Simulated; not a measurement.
# CeO2 (Fm-3m): phonons and vibrational spectra

How does CeO2 (Fm-3m) vibrate, and is this structure a minimum?

Main program and level: unnamed code; DFT PBEsol+U, scalar-relativistic, plane waves, PAW.

The experiments to compare with:

For CeO2, cubic fluorite (NIST standard powder, 100 micrometre thin sample, 25 keV beam), “New synchrotron powder diffraction facility for long-duration experiments” (2017, pmc:5294393) gives, by synchrotron X-ray powder diffraction, refinement: lattice constant a (cubic a, average of weekly measurements over 17 weeks) 5.41168 ± 2e-05 Å [Average of repeated refinements on a certified reference powder (certified a = 5.41165 …].

For CeO2, fluorite (strain-free reference powder, 300 K), “Probing individual layers in functional oxide multilayers by wavelength-dependent Raman scattering” (2012, arxiv:1205.3334) gives, by Raman scattering: Raman mode (F2g) about 465 cm⁻¹.

This is a report of a sequence of runs, with most program output left out.

## 1. Starting point

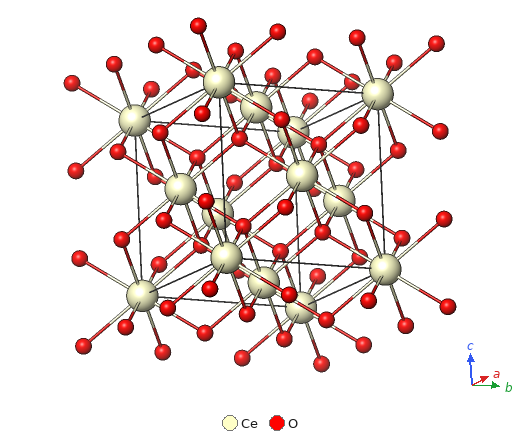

Start, viewed from a free direction; cerium light yellow, oxygen red. This picture shows the conventional cell, with its axes. Some periodic images of atoms are drawn too.

## 2. Relaxation

Harmonic phonons are second derivatives at a point where the forces vanish, and they are wanted at zero stress, so atoms and cell are relaxed first.

The input, input.yaml:

```yaml
crystal:
  lattice:
    - [0.0, 2.70365, 2.70365]
    - [2.70365, 0.0, 2.70365]
    - [2.70365, 2.70365, 0.0]
  atoms:
    - { symbol: Ce, position: [0.0, 0.0, 0.0] }
    - { symbol: O, position: [0.25, 0.25, 0.25] }
    - { symbol: O, position: [0.75, 0.75, 0.75] }
kpoints:
  mp_grid: { grid: [8, 8, 8] }
hamiltonian:
  xc: pbesol
  hubbard: { sites: [{ species: Ce, l: f, u_eff: 5.0 }] }
scf:
  occupations: { method: gaussian, width: 0.02 }
output:
  forces: true
  stress: true
  eigenvalues: true
  write_density: true
  write_potential: true
  elf: true
  volumetric_format: npy
relax:
  adjacent_minimum: "off"
  f_tol: 0.005
  max_steps: 80
  cell: { stress_tol: 0.05 }
```

Launch:

```bash
$ dft run input.yaml --threads 4 --pin off --max-ram 7168MiB --backend cpu --events-out ev --progress --plain --runs-dir out
```

Elapsed: 3.6 s, on 4 threads of Arm Neoverse V2, shared host; peak memory 0.36 GiB; 12 s of CPU time.

Little changed from the start: no atom moved by 0.005 Å and no cell edge by 0.1 %.

Numbers from this step:

```
pressure           : 0.007045 GPa
gap on the k-mesh  : 2.391 eV
volume per atom    : 13.19 Å³
direct gap on mesh : 2.551 eV
```

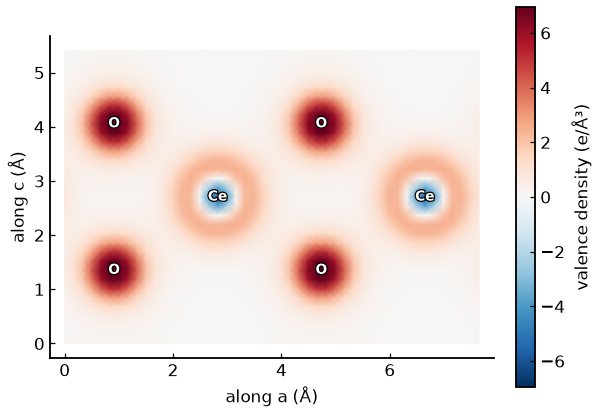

Valence density in the ac plane of a cell with a along [110], b along [-110] and c along [001] of the cube at fractional y = 0.000, with atoms of Ce and O within 0.2 Å of it. It is the smooth field of the valence electrons, not physical close to the nuclei. The map starts off the cell's origin, so that atoms lie inside it.

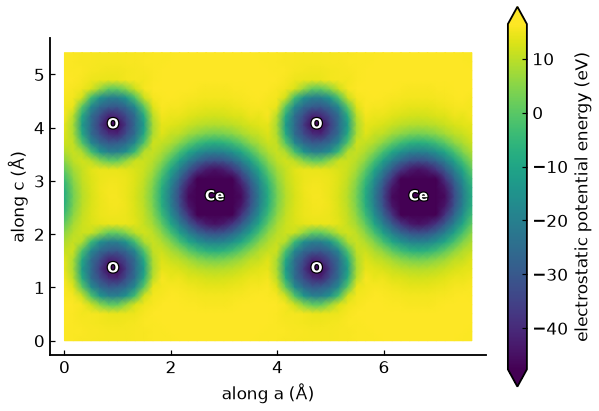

Electrostatic potential energy in the ac plane of a cell with a along [110], b along [-110] and c along [001] of the cube at fractional y = 0.000, with atoms of Ce and O within 0.2 Å of it. With pseudopotentials it is smooth inside the atoms' cores, unlike the true potential. The map starts off the cell's origin, so that atoms lie inside it.

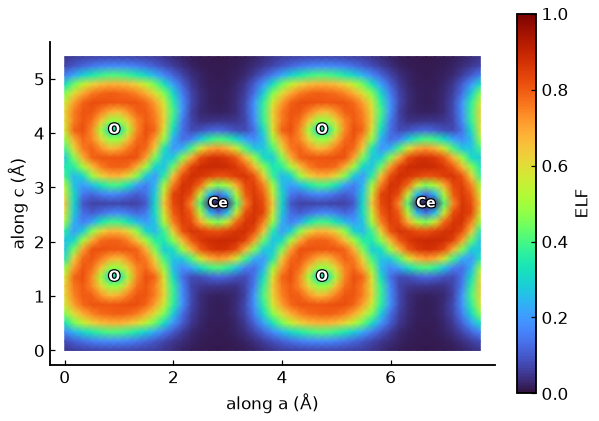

ELF in the ac plane of a cell with a along [110], b along [-110] and c along [001] of the cube at fractional y = 0.000, with atoms of Ce and O within 0.2 Å of it. It is the smooth field of the valence electrons, not physical close to the nuclei. The map starts off the cell's origin, so that atoms lie inside it.

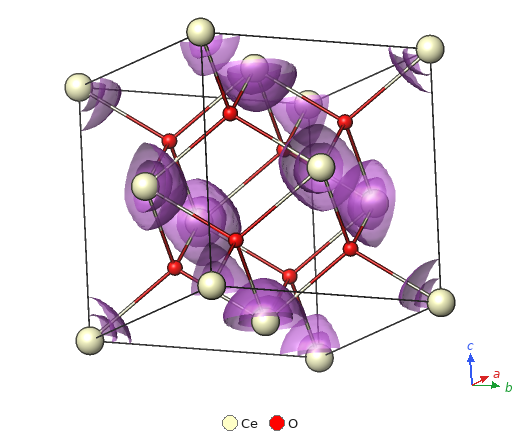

Surface of ELF = 0.82.

In this step the volume went from 13.18 to 13.19 Å³/atom.

## 3. Relaxation

The relaxation is repeated from its end on the same settings, as a check that it has come to rest.

input.yaml, the sections that differ from step 2:

```yaml
crystal:
  lattice:
    - [0.0, 2.7045470875, 2.7045470875]
    - [2.7045470875, 0.0, 2.7045470875]
    - [2.7045470875, 2.7045470875, 0.0]
  atoms:
    - { symbol: Ce, position: [0.0, 0.0, 0.0] }
    - { symbol: O, position: [0.25, 0.25, 0.25] }
    - { symbol: O, position: [0.75, 0.75, 0.75] }
output:
  forces: true
  stress: true
  eigenvalues: true
# kpoints, hamiltonian, scf, relax: as in step 2
```

Run time: 2.4 s. Hardware: 4 threads; peak memory 0.35 GiB.

Little changed from the start: no atom moved by 0.005 Å and no cell edge by 0.1 %.

In this step the volume went from 13.19 to 13.19 Å³/atom.

## 4. Relaxing to small forces for the phonons

Phonons need a cell at rest on their own settings, so the relaxation is repeated with tight tolerances on forces and stress on the k mesh and occupations of the first response run.

input.yaml, as its differences from that of step 3:

```diff
@@ -15,3 +15,3 @@
 scf:
-  occupations: { method: gaussian, width: 0.02 }
+  occupations: { method: fixed }
 output:
@@ -22,4 +22,4 @@
   adjacent_minimum: "off"
-  f_tol: 0.005
-  max_steps: 80
-  cell: { stress_tol: 0.05 }
+  f_tol: 0.001
+  max_steps: 60
+  cell: { stress_tol: 0.01 }
```

Run time: 1.9 s. Hardware: 4 threads; peak memory 0.34 GiB; 6 s of CPU time.

Little changed from the start: no atom moved by 0.005 Å and no cell edge by 0.1 %.

Numbers from this step:

```yaml
pressure: 0.007036 GPa
```

The forces vanish by symmetry and the pressure is 0.007 GPa, within the tolerances set. The cell now holds 13.19 Å³/atom.

## 5. Zone-centre response

The zone centre is the only wavevector solved here; it holds the modes that light can see, as far as symmetry allows. No field response is asked.

input.yaml, the sections that differ from step 4:

```yaml
scf:
  occupations: { method: fixed }
  convergence: { dr2_threshold: 1.0e-10 }
output:
  eigenvalues: true
phonons:
  method: dfpt
# crystal, kpoints, hamiltonian: as in step 4
# relax: removed
```

Run time: 8.7 s. Hardware: 4 threads; peak memory 0.81 GiB.

This step gave:

```yaml
sum_rule_residual_before_enforcement: 3.25e-4 eV/Å²
point_group: m-3m
highest_optical_mode_at_the_zone_centre_no_lo_to_term: 447.6 cm⁻¹
lowest_optical_zone_centre_mode: 280.0 cm⁻¹
```

Without the LO-TO term. Patterns of degenerate modes are one choice out of their space. Modes at Γ, with each element's share of the kinetic energy:

| mode | frequency (cm⁻¹) | symmetry | Ce % | O % |
| --- | --- | --- | --- | --- |
| 1 | 0.0 | acoustic | 81 | 19 |
| 2 | 0.0 | acoustic | 81 | 19 |
| 3 | 0.0 | acoustic | 81 | 19 |
| 4 | 280.0 | T1u | 19 | 81 |
| 5 | 280.0 | T1u | 19 | 81 |
| 6 | 280.0 | T1u | 19 | 81 |
| 7 | 447.6 | T2g | 0 | 100 |
| 8 | 447.6 | T2g | 0 | 100 |
| 9 | 447.6 | T2g | 0 | 100 |

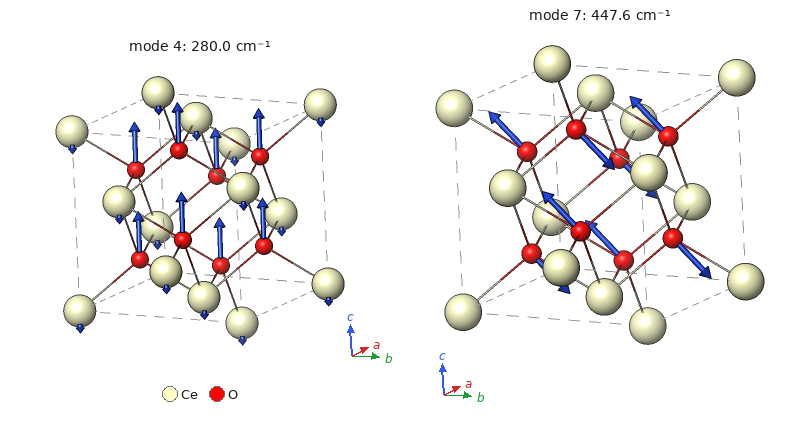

Displacement patterns of modes 4 and 7 at Γ; arrows are exaggerated. Some periodic images of atoms are drawn too.

Before it was imposed, the acoustic sum rule was missed by 3.2e-4 eV/Å². Small misses are needed for a sound result but don't prove that mesh and cutoff are converged. The lowest optical mode is real, 280 cm⁻¹.

## 6. What came out

```yaml
space_group_after_relaxation_within_0p01_a: Fm-3m
volume_per_atom: 13.2 Å³
gap_on_the_k_mesh: 2.39 eV
highest_optical_mode_at_the_zone_centre_no_lo_to_term: 448 cm⁻¹
lowest_optical_zone_centre_mode: 280 cm⁻¹
imaginary_modes_at_gamma_the_only_wavevector_solved: none
```

What this shows: The structure is stable against zone-centre distortions, since no mode there is imaginary; other wavevectors were not solved, so zone-boundary instabilities are untested. Without the field, the optical modes at Γ span 280 to 448 cm⁻¹. No dispersion was computed. The highest mode in this list at Γ, 447.6 cm⁻¹, is mostly motion of O (100 % of the kinetic energy). Spin-orbit coupling is left out, which can matter for the heavy elements here. These are harmonic frequencies at zero temperature: anharmonic shifts, linewidths and thermal expansion are left out.

Comparison with the measured values:

```
              quantity  measured   PBEsol+U, PAW
lattice constant a (Å)   5.41168  5.409 (-0.0 %)
Raman mode, F2g (cm⁻¹)       465    448 (-3.7 %)
```

Measured values from pmc:5294393 (2017) and arxiv:1205.3334 (2012).

**Verdict.** The lattice constant a matches within 0.05 %: good agreement. The Raman mode is off by -3.7 %: fair agreement. The grades are ours: good and fair within 0.7 and 1.5 % for the lattice constant a and 3 and 7 % for the Raman mode. For lattice constants and Raman mode the calculation has a static lattice, without zero-point motion or thermal expansion (measured at up to 300 K).

[Logs are printed without paths, hosts, clocks, repeated set-up lines and the standing remarks that a program may print on its own settings, such as how far it seeks lower states.]

[Hosts, paths, dates, database ids (printed as entryN), source tags and the programs' standing remarks are cut or masked in the printed files.]
